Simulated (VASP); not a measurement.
# GaSb with LDA: from relaxation to properties, part 2 of 3

Wanted: the relaxed cell of GaSb and its properties. The start is a computed cell from the Materials Project.

VASP 6.6.1; LDA; plane waves and PAW (Ga_d, Sb).

So far, gap on the k-mesh (eV): step 2 (relaxing cell and atoms (LDA)) 0.111; step 3 (second relaxation) 0.110. The relaxed cell has a = 6.051 Å (conventional setting).

### Step 4. Single point with fields (LDA)

The relaxed cell gets a fresh self-consistent run, on a basis set for its own volume, to fix the density and to check the remaining stress.

The input, INCAR:

```
SYSTEM = GaSb
PREC = Accurate
ENCUT = 400
EDIFF = 1E-06
NELM = 100
ISMEAR = 0
SIGMA = 0.05
LREAL = .FALSE.
ALGO = Normal
GGA = CA
NBANDS = 15
LORBIT = 11
LWAVE = .FALSE.
LCHARG = .TRUE.
ISIF = 2
LELF = .TRUE.
LVHAR = .TRUE.
```

The input, POSCAR:

```
GaSb
1.0
    0.0000000000      3.0255603118      3.0255603118
    3.0255603118      0.0000000000      3.0255603118
    3.0255603118      3.0255603118      0.0000000000
Ga Sb
1 1
Direct
    0.0000000000      0.0000000000      0.0000000000
    0.7500000000      0.7500000000      0.7500000000
```

The input, KPOINTS:

```
Automatic mesh
0
Gamma
8 8 8
0 0 0
```

PAW data sets: Ga_d and Sb (LDA family, release 64).

Command:

```sh
$ mpirun -np 2 vasp_std
```

Log:

```text
[banner, memory and clock lines left out]
running    2 mpi-ranks, on    1 nodes
 distrk:  each k-point on    2 cores,    1 groups
 distr:  one band on    1 cores,    2 groups

 POSCAR found type information on POSCAR GaSb
 POSCAR found :  2 types and       2 ions
 LDA part: xc-table for (Slater(with rela. corr.)+CA(PZ))
 , standard interpolation
|                                                                             |
|           W    W    AA    RRRRR   N    N  II  N    N   GGGG   !!!           |
|           W    W   A  A   R    R  NN   N  II  NN   N  G    G  !!!           |
|           W    W  A    A  R    R  N N  N  II  N N  N  G       !!!           |
|           W WW W  AAAAAA  RRRRR   N  N N  II  N  N N  G  GGG   !            |
|           WW  WW  A    A  R   R   N   NN  II  N   NN  G    G                |
|           W    W  A    A  R    R  N    N  II  N    N   GGGG   !!!           |
|                                                                             |
|     The number of bands has been changed from the values supplied in        |
|     The orbitals not found in the WAVECAR file will be initialized with     |
|     random numbers, which is usually adequate. For correlated               |
|     calculations, however, you should redo the groundstate calculation.     |
|     I found NBANDS = 15. Now, NBANDS = 16.                                  |
|                                                                             |

 POSCAR, INCAR and KPOINTS ok, starting setup
 FFT: planning ... GRIDC
 FFT: planning ... GRID_SOFT
 FFT: planning ... GRID
 WAVECAR not read
 entering main loop
       N       E                     dE             d eps       ncg     rms          rms(c)
DAV:   1     0.747807881552E+02    0.74781E+02   -0.75434E+03   960   0.124E+03
DAV:   2    -0.303817480216E+01   -0.77819E+02   -0.75063E+02  1136   0.268E+02
DAV:   3    -0.869127911724E+01   -0.56531E+01   -0.56449E+01  1080   0.606E+01
DAV:   4    -0.879306155222E+01   -0.10178E+00   -0.10177E+00  1184   0.915E+00
DAV:   5    -0.879546770201E+01   -0.24061E-02   -0.24061E-02  1120   0.125E+00    0.344E+00
DAV:   6    -0.870321362182E+01    0.92254E-01   -0.72688E-02  1344   0.419E+00    0.200E+00
DAV:   7    -0.866602194394E+01    0.37192E-01   -0.52289E-02  1088   0.175E+00    0.298E-01
DAV:   8    -0.866576774769E+01    0.25420E-03   -0.48677E-03  1120   0.806E-01    0.106E-01
DAV:   9    -0.866584804071E+01   -0.80293E-04   -0.35452E-04  1144   0.165E-01    0.417E-02
DAV:  10    -0.866583969670E+01    0.83440E-05   -0.19102E-05  1224   0.394E-02    0.135E-02
DAV:  11    -0.866584183007E+01   -0.21334E-05   -0.43842E-06  1080   0.192E-02    0.581E-03
DAV:  12    -0.866584179589E+01    0.34185E-07   -0.22375E-07   752   0.360E-03
   1 F= -.86658418E+01 E0= -.86658144E+01  d E =-.548097E-04
```

Elapsed: 4.6 s, on 2 MPI ranks of Intel Xeon 6975P-C (Granite Rapids), shared host; peak memory 0.25 GiB.

Parts of OUTCAR (step 4):

```text
The static configuration has the point symmetry T_d .

 Found     29 irreducible k-points:

   k-points           NKPTS =     29   k-points in BZ     NKDIM =     29   number of bands    NBANDS=     16

   NELECT =      18.0000    total number of electrons

 E-fermi :   5.0911

 k-point     1 :       0.0000    0.0000    0.0000
  band No.  band energies     occupation
    ...
      5     -10.1338      2.00000
      6      -6.7244      2.00000
      7       5.0262      1.93362
      8       5.0262      1.93362
      9       5.0262      1.93362
     10       5.1365      0.19915
     11       7.7648      0.00000
     12       7.7648      0.00000
     13       7.7648      0.00000
     14      10.6651      0.00000
    ...

 k-point     5 :       0.5000    0.0000    0.0000
  band No.  band energies     occupation
    ...
      5     -10.1339      2.00000
      6      -5.0175      2.00000
      7      -1.5449      2.00000
      8       3.8179      2.00000
      9       3.8179      2.00000
     10       5.3925      0.00000
     11       8.7393      0.00000
     12       8.7393      0.00000
     13      11.3163      0.00000
     14      14.4183      0.00000
    ...

  Total       -0.0176841     -0.0176841     -0.0176841      0.0000000      0.0000000      0.0000000
  in kB       -0.5114999     -0.5114999     -0.5114999      0.0000000      0.0000000      0.0000000
  external PRESSURE =      -0.5114999 kB  Pullay stress =       0.0000000 kB

 POSITION                                       TOTAL-FORCE (eV/Angst)
 -----------------------------------------------------------------------------------
      0.00000      0.00000      0.00000         0.000000      0.000000     -0.000000
      4.53834      4.53834      4.53834        -0.000000     -0.000000      0.000000
 -----------------------------------------------------------------------------------
    total drift:                               -0.000001     -0.000001     -0.000001

  FREE ENERGIE OF THE ION-ELECTRON SYSTEM (eV)
  ---------------------------------------------------
  free  energy   TOTEN  =        -8.6658417959 eV

  energy  without entropy=       -8.6657869862  energy(sigma->0) =       -8.66581439

[... 13 parts as in an earlier step ...]
```

This step gave:

```yaml
scf_cycles: 12
bands: 16
pressure: -0.05115 GPa
```

Valence electrons inside each PAW sphere by angular momentum. Sphere charges, by row:

| atom | s (e) | p (e) | d (e) | tot (e) |
| --- | --- | --- | --- | --- |
| Ga1 | 0.918 | 0.8 | 9.966 | 11.69 |
| Sb2 | 1.135 | 1.366 | 0.031 | 2.531 |

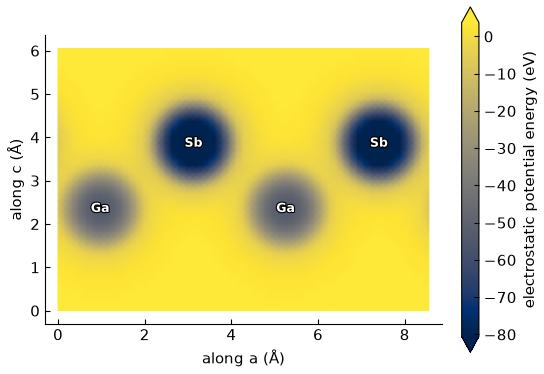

Electrostatic potential energy in the ac plane of a cell with a along [110], b along [-110] and c along [001] of the cube at fractional y = 0.000, with atoms of Ga and Sb within 0.2 Å of it. With pseudopotentials it is smooth inside the atoms' cores, unlike the true potential. The map starts off the cell's origin, so that atoms lie inside it.

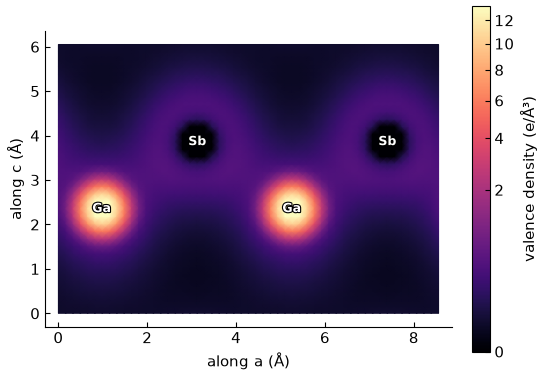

Valence density in the ac plane of a cell with a along [110], b along [-110] and c along [001] of the cube at fractional y = 0.000, with atoms of Ga and Sb within 0.2 Å of it. It is the smooth field of the valence electrons, not physical close to the nuclei. The map starts off the cell's origin, so that atoms lie inside it. The colour scale is stretched toward low values.

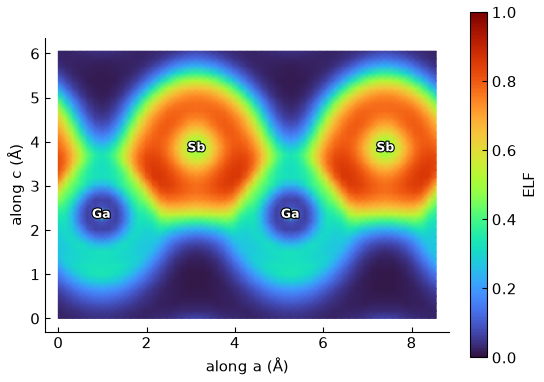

ELF in the ac plane of a cell with a along [110], b along [-110] and c along [001] of the cube at fractional y = 0.000, with atoms of Ga and Sb within 0.2 Å of it. It is the smooth field of the valence electrons, not physical close to the nuclei. The map starts off the cell's origin, so that atoms lie inside it.

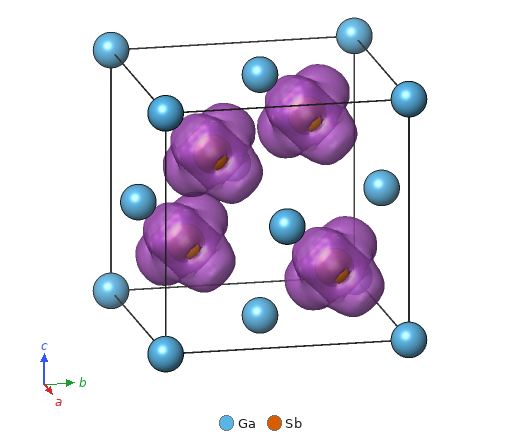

Surface of ELF = 0.78.

In this run the pressure is -0.05 GPa, small enough to go on.

### Step 5. Bands along the symmetry lines (LDA)

Levels along the symmetry lines show where the bands peak and cross; KPOINTS_OPT computes them in the converged potential.

The input, INCAR:

```
SYSTEM = GaSb
PREC = Accurate
ENCUT = 400
EDIFF = 1E-06
NELM = 100
ISMEAR = 0
SIGMA = 0.05
LREAL = .FALSE.
ALGO = Normal
GGA = CA
NBANDS = 21
LORBIT = 11
LWAVE = .FALSE.
LCHARG = .FALSE.
KPAR = 2
```

POSCAR is that of step 4.

KPOINTS is that of step 4.

The input, KPOINTS_OPT:

```
Line mode
16
Line-mode
Reciprocal
  0.00000000   0.00000000   0.00000000 GAMMA
  0.50000000   0.00000000   0.50000000 X

  0.50000000   0.00000000   0.50000000 X
  0.50000000   0.25000000   0.75000000 W

  0.50000000   0.25000000   0.75000000 W
  0.37500000   0.37500000   0.75000000 K

  0.37500000   0.37500000   0.75000000 K
  0.00000000   0.00000000   0.00000000 GAMMA

  0.00000000   0.00000000   0.00000000 GAMMA
  0.50000000   0.50000000   0.50000000 L

  0.50000000   0.50000000   0.50000000 L
  0.62500000   0.25000000   0.62500000 U

  0.62500000   0.25000000   0.62500000 U
  0.50000000   0.25000000   0.75000000 W

  0.50000000   0.25000000   0.75000000 W
  0.50000000   0.50000000   0.50000000 L

  0.50000000   0.50000000   0.50000000 L
  0.37500000   0.37500000   0.75000000 K

  0.62500000   0.25000000   0.62500000 U
  0.50000000   0.00000000   0.50000000 X
```

Command:

```sh
$ mpirun -np 2 vasp_std
```

Log:

```text
[... set-up lines as in an earlier step ...]
 entering main loop
       N       E                     dE             d eps       ncg     rms          rms(c)
DAV:   1     0.944531317022E+02    0.94453E+02   -0.70215E+03  1282   0.931E+02
DAV:   2     0.109571782589E+01   -0.93357E+02   -0.88314E+02  1294   0.260E+02
DAV:   3    -0.859201969696E+01   -0.96877E+01   -0.96269E+01  1475   0.611E+01
DAV:   4    -0.879151178668E+01   -0.19949E+00   -0.19941E+00  1434   0.962E+00
DAV:   5    -0.879541929995E+01   -0.39075E-02   -0.39074E-02  1492   0.128E+00    0.345E+00
DAV:   6    -0.870324266743E+01    0.92177E-01   -0.56512E-02  1740   0.319E+00    0.197E+00
DAV:   7    -0.866601751451E+01    0.37225E-01   -0.40241E-02  1454   0.132E+00    0.312E-01
DAV:   8    -0.866576917478E+01    0.24834E-03   -0.47564E-03  1388   0.597E-01    0.120E-01
DAV:   9    -0.866585214866E+01   -0.82974E-04   -0.36366E-04  1546   0.138E-01    0.483E-02
DAV:  10    -0.866583981049E+01    0.12338E-04   -0.22297E-05  1480   0.427E-02    0.128E-02
DAV:  11    -0.866584186441E+01   -0.20539E-05   -0.34844E-06  1436   0.117E-02    0.762E-03
DAV:  12    -0.866584179845E+01    0.65954E-07   -0.20497E-07   924   0.357E-03
   1 F= -.86658418E+01 E0= -.86658144E+01  d E =-.548092E-04
 Start KPOINTS_OPT (optional k-point list driver)
k-point batch [1-29\160]
       N       E                     dE             ncg
DAV:   1     0.723604291444E+02   -0.11412E+05     1282
DAV:   2    -0.263867549872E+04   -0.27110E+04     1299
DAV:   3    -0.291774853172E+04   -0.27907E+03     1495
DAV:   4    -0.292353593798E+04   -0.57874E+01     1496
DAV:   5    -0.292363887716E+04   -0.10294E+00     1489
DAV:   6    -0.292364320040E+04   -0.43232E-02     1772
DAV:   7    -0.292364326046E+04   -0.60058E-04     1538
DAV:   8    -0.292364326190E+04   -0.14340E-05     1263
DAV:   9    -0.292364326197E+04   -0.74658E-07      975
[...]
k-point batch [146-160\160]
       N       E                     dE             ncg
DAV:   1     0.708140708731E+04   -0.80412E+04      655
DAV:   2     0.562046028793E+04   -0.14609E+04      683
DAV:   3     0.546444413693E+04   -0.15602E+03      826
DAV:   4     0.546124758718E+04   -0.31965E+01      790
DAV:   5     0.546119431435E+04   -0.53273E-01      791
DAV:   6     0.546119166669E+04   -0.26477E-02      908
DAV:   7     0.546119164377E+04   -0.22927E-04      810
DAV:   8     0.546119164251E+04   -0.12616E-05      663
DAV:   9     0.546119164248E+04   -0.24233E-07      516
```

The job ended after 19 s (2 MPI ranks; peak memory 0.3 GiB; 37 s of CPU time).

OUTCAR, selected parts (step 5):

```text
   k-points           NKPTS =     29   k-points in BZ     NKDIM =     29   number of bands    NBANDS=     21

   NELECT =      18.0000    total number of electrons

 E-fermi :   5.0911

 k-point     1 :       0.0000    0.0000    0.0000
  band No.  band energies     occupation
    ...
      5     -10.1338      2.00000
      6      -6.7245      2.00000
      7       5.0262      1.93362
      8       5.0262      1.93362
      9       5.0262      1.93362
     10       5.1365      0.19914
     11       7.7648      0.00000
     12       7.7648      0.00000
     13       7.7648      0.00000
     14      10.6651      0.00000
    ...

  Total       -0.0201870     -0.0201870     -0.0201870      0.0000000      0.0000000      0.0000000
  in kB       -0.5838947     -0.5838947     -0.5838947      0.0000000      0.0000000      0.0000000
  external PRESSURE =      -0.5838947 kB  Pullay stress =       0.0000000 kB

 POSITION                                       TOTAL-FORCE (eV/Angst)
 -----------------------------------------------------------------------------------
      0.00000      0.00000      0.00000        -0.000000     -0.000000     -0.000000
      4.53834      4.53834      4.53834         0.000000      0.000000      0.000000
 -----------------------------------------------------------------------------------
    total drift:                               -0.000001     -0.000001     -0.000001

  FREE ENERGIE OF THE ION-ELECTRON SYSTEM (eV)
  ---------------------------------------------------
  free  energy   TOTEN  =        -8.6658417985 eV

  energy  without entropy=       -8.6657869893  energy(sigma->0) =       -8.66581439

[... 10 parts as in an earlier step ...]

[... 6 further parts left out ...]
```

Spin-orbit coupling is off here; with elements this heavy it splits and shifts levels by tenths of an eV or more.

Numbers from this step:

```yaml
bands: 21
pressure: -0.05839 GPa
least_gap_on_mesh_and_path: 0.1103 eV
least_direct_gap_on_mesh_and_path: 0.1103 eV
```

The electronic bands at the labelled points (eV, zero at the valence-band top; v1 is the highest filled band, c1 the lowest empty one):

| point | v3 | v2 | v1 | c1 | c2 | c3 | c4 |
| --- | --- | --- | --- | --- | --- | --- | --- |
| Γ | 0.00 | 0.00 | 0.00 | 0.11 | 2.74 | 2.74 | 2.74 |
| X | -7.01 | -2.69 | -2.69 | 0.79 | 1.10 | 8.79 | 8.79 |
| W | -6.86 | -3.52 | -3.30 | 3.73 | 4.26 | 4.41 | 4.67 |
| K | -6.81 | -3.80 | -2.29 | 1.30 | 3.85 | 6.64 | 6.86 |
| Γ | 0.00 | 0.00 | 0.00 | 0.11 | 2.74 | 2.74 | 2.74 |
| L | -6.57 | -1.21 | -1.21 | 0.37 | 3.71 | 3.71 | 6.29 |
| U | -6.81 | -3.80 | -2.29 | 1.30 | 3.85 | 6.64 | 6.86 |
| W | -6.86 | -3.52 | -3.30 | 3.73 | 4.26 | 4.41 | 4.67 |
| L | -6.57 | -1.21 | -1.21 | 0.37 | 3.71 | 3.71 | 6.29 |
| K | -6.81 | -3.80 | -2.29 | 1.30 | 3.85 | 6.64 | 6.86 |
| jump to U | -6.81 | -3.80 | -2.29 | 1.30 | 3.85 | 6.64 | 6.86 |
| X | -7.01 | -2.69 | -2.69 | 0.79 | 1.10 | 8.79 | 8.79 |

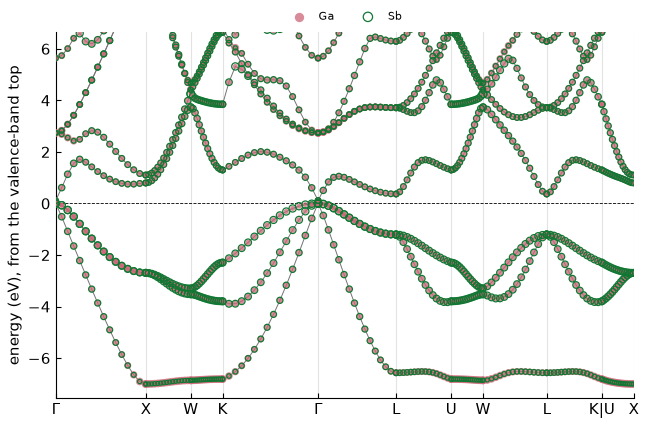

Electronic bands along the path; dots are coloured as in the legend, and their area grows with the weight.

The path finds the gap of the mesh within 0.02 eV, so the mesh comes close to both band edges.

### Step 6. Density of states (LDA)

Here the states are counted by energy and projected on the atoms. The mesh is finer than in the run before.

Changes to INCAR since step 5:

```diff
@@ -5,3 +5,3 @@
 NELM = 100
-ISMEAR = 0
+ISMEAR = -5
 SIGMA = 0.05
@@ -15 +15,2 @@
 KPAR = 2
+NEDOS = 2001
```

POSCAR is that of step 5.

The input, KPOINTS:

```
Automatic mesh
0
Gamma
11 11 11
0 0 0
```

Command:

```sh
$ mpirun -np 2 vasp_std
```

Log:

```text
[... set-up lines as in an earlier step ...]
 entering main loop
       N       E                     dE             d eps       ncg     rms          rms(c)
DAV:   1     0.951004310073E+02    0.95100E+02   -0.70717E+03  2506   0.914E+02
DAV:   2     0.128819719121E+01   -0.93812E+02   -0.88754E+02  2523   0.263E+02
DAV:   3    -0.858370545940E+01   -0.98719E+01   -0.98123E+01  2830   0.611E+01
DAV:   4    -0.879720405654E+01   -0.21350E+00   -0.21340E+00  2766   0.986E+00
DAV:   5    -0.880102524967E+01   -0.38212E-02   -0.38211E-02  2841   0.127E+00    0.345E+00
DAV:   6    -0.870970069708E+01    0.91325E-01   -0.55993E-02  3402   0.318E+00    0.197E+00
DAV:   7    -0.867279336515E+01    0.36907E-01   -0.39828E-02  2787   0.132E+00    0.310E-01
DAV:   8    -0.867255027049E+01    0.24309E-03   -0.47194E-03  2695   0.595E-01    0.118E-01
DAV:   9    -0.867263116931E+01   -0.80899E-04   -0.36018E-04  2925   0.137E-01    0.483E-02
DAV:  10    -0.867261912438E+01    0.12045E-04   -0.21813E-05  2856   0.424E-02    0.131E-02
DAV:  11    -0.867262109185E+01   -0.19675E-05   -0.34773E-06  2742   0.116E-02    0.756E-03
DAV:  12    -0.867262102743E+01    0.64419E-07   -0.20835E-07  1736   0.366E-03
   1 F= -.86726210E+01 E0= -.86726210E+01  d E =0.000000E+00
```

Run time: 9.6 s. Hardware: 2 MPI ranks; peak memory 0.3 GiB.

OUTCAR, selected parts (step 6):

```text
   k-points           NKPTS =     56   k-points in BZ     NKDIM =     56   number of bands    NBANDS=     21

   NELECT =      18.0000    total number of electrons

 E-fermi :   5.0248

 k-point     1 :       0.0000    0.0000    0.0000
  band No.  band energies     occupation
    ...
      5     -10.1323      2.00000
      6      -6.7264      2.00000
      7       5.0239      2.00000
      8       5.0239      2.00000
      9       5.0239      2.00000
     10       5.1353      0.00000
     11       7.7642      0.00000
     12       7.7642      0.00000
     13       7.7642      0.00000
     14      10.6644      0.00000
    ...

  Total       -0.0140323     -0.0140323     -0.0140323      0.0000000     -0.0000000      0.0000000
  in kB       -0.4058761     -0.4058761     -0.4058761      0.0000000     -0.0000000      0.0000000
  external PRESSURE =      -0.4058761 kB  Pullay stress =       0.0000000 kB

  FREE ENERGIE OF THE ION-ELECTRON SYSTEM (eV)
  ---------------------------------------------------
  free  energy   TOTEN  =        -8.6726210274 eV

  energy  without entropy=       -8.6726210274  energy(sigma->0) =       -8.67262103

[... 7 parts as in an earlier step ...]

[... 10 further parts left out ...]
```

This step gave:

- irreducible k-points: 56
- free energy (TOTEN): -8.673 eV
- Fermi energy: 5.025 eV
- pressure: -0.04059 GPa
- gap on the k-mesh: 0.1114 eV
- least direct gap on the k-mesh: 0.1114 eV

The density of states has structure finer than the step of the table below, so its rows give means over 1 eV, whole bins alone (the curve runs from -12.0 to 8.03 eV). Peaks (eV: height): total -6.5: 2.30, 1.7: 2.15, 3.5: 2.08, 6.2: 2.07; Sb p -6.5: 0.288, -3.6: 0.370, -2.5: 0.443, 1.7: 0.291; Ga p -2.5: 0.289, 3.5: 0.388, 4.7: 0.345, 6.2: 0.473; Ga s -10.0: 0.150, -6.5: 0.778, 1.7: 0.328; Sb s -9.3: 0.764, -6.5: 0.153, 1.7: 0.117.

States under -12.0 eV and over 8.0 eV are left out. Density of states against energy, zero at the valence-band top; means over each step; values in states/eV/cell:

| energy (eV) | total | Sb p | Ga p | Ga s | Sb s | Ga d | Sb d |
| --- | --- | --- | --- | --- | --- | --- | --- |
| -11 | 0.448 | 0.00306 | 0.00533 | 0.0720 | 0.176 | 0.00401 | 9.1e-5 |
| -10 | 1.09 | 0.00802 | 0.0302 | 0.117 | 0.496 | 0.0199 | 5.7e-4 |
| -9 | 0.427 | 0.00151 | 0.0189 | 0.0165 | 0.226 | 0.0103 | 1.5e-4 |
| -8 | 0 | 0 | 0 | 0 | 0 | 0 | 0 |
| -7 | 0.519 | 0.0616 | 0.00831 | 0.214 | 0.0225 | 0.00178 | 0.00249 |
| -6 | 0.888 | 0.111 | 0.0346 | 0.287 | 0.0800 | 0.00563 | 0.00348 |
| -5 | 0.312 | 0.0415 | 0.0167 | 0.0850 | 0.0424 | 0.00387 | 0.00138 |
| -4 | 0.521 | 0.106 | 0.0638 | 0.0428 | 0.0258 | 0.00532 | 0.00168 |
| -3 | 1.36 | 0.326 | 0.211 | 0.0417 | 0.0234 | 0.0132 | 0.00531 |
| -2 | 1.51 | 0.418 | 0.260 | 0.0256 | 0.0144 | 0.0215 | 0.00817 |
| -1 | 0.807 | 0.256 | 0.140 | 0.00630 | 0.00358 | 0.0187 | 0.00585 |
| 0 | 0.0735 | 0.0260 | 0.0110 | 7.1e-4 | 4.1e-4 | 0.00262 | 6.6e-4 |
| 1 | 0.541 | 0.0628 | 0.0376 | 0.0925 | 0.0370 | 0.0138 | 0.0167 |
| 2 | 1.47 | 0.197 | 0.118 | 0.211 | 0.0786 | 0.0416 | 0.0493 |
| 3 | 1.14 | 0.107 | 0.214 | 0.0570 | 0.0512 | 0.0292 | 0.0567 |
| 4 | 1.50 | 0.167 | 0.275 | 0.0402 | 0.0293 | 0.0511 | 0.0974 |
| 5 | 1.48 | 0.183 | 0.270 | 0.0302 | 0.0250 | 0.0575 | 0.104 |
| 6 | 1.23 | 0.147 | 0.260 | 0.0226 | 0.0266 | 0.0458 | 0.0836 |
| 7 | 1.16 | 0.114 | 0.159 | 0.0256 | 0.0197 | 0.0577 | 0.110 |

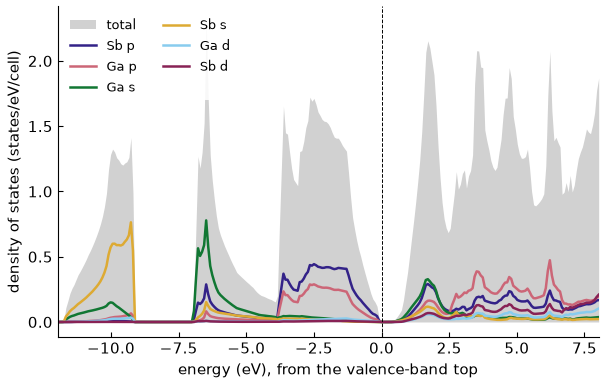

Density of states against energy.

The gap on this mesh is 0.11 eV. In the top eV of the valence band the largest shares in the PAW spheres are Sb p 34 % and Ga p 16 %; in the lowest eV of the conduction band, Ga s 19 %, Sb p 10 % and Sb s 8 %. The rest lies in smaller channels or between the spheres.

(Part 2 of 3 ends here.)

[Lines on the potential files, build, host, timing and source positions are cut from VASP's logs without a mark.]

[Logs are printed without paths, hosts, clocks, repeated set-up lines and the standing remarks that a program may print on its own settings, such as how far it seeks lower states.]

[Hosts, paths, dates, database ids (printed as entryN), source tags and the programs' standing remarks are cut or masked in the printed files.]

[A measured line is paired with the nearest computed mode of its activity, which favours agreement.]

[In band tables of VASP the shares of atoms and orbitals are scaled to a sum of 1 inside the atoms' spheres.]
